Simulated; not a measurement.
# How the atoms sit in Mn₂Co₃Ge

Mn₂Co₃Ge in the hexagonal space group P6₃/mmc, with a = 4.666 Å and c = 7.345 Å. Cell and atoms were relaxed with PBEsol with D3(BJ) dispersion.

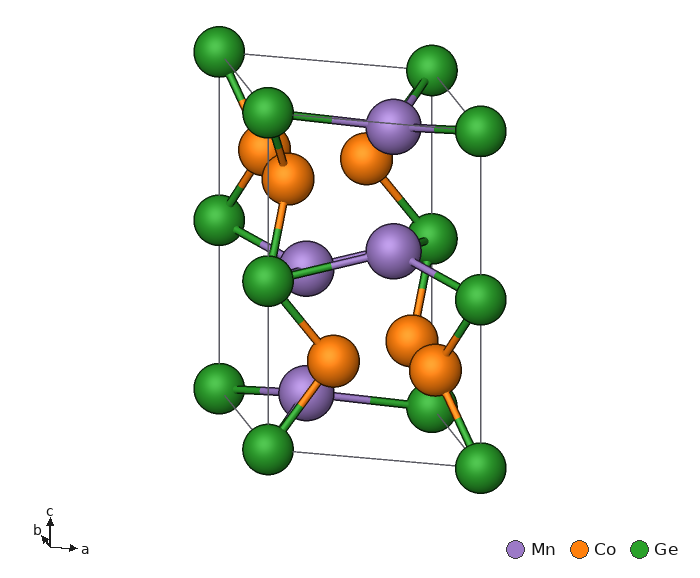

The frame is the conventional cell.

Each Mn has three Ge neighbours, 2.74 Å away, in a flat triangle. Each Co has two Ge neighbours, 2.31 Å away. Each Ge is bound to six Co and six Mn. Taken together, the bonds run through the whole crystal in three dimensions.

The conventional cell holds 2 formula units in 138.5 Å³, which makes a density of 8.62 g/cm³.

The run (cell relaxation, PBEsol+D3(BJ), spin-polarised, Mn2Co3Ge, 12 atoms, k-mesh 9×9×4, cutoff 420 eV) took 6.7 min on 4 threads of Arm Neoverse V1, shared host.
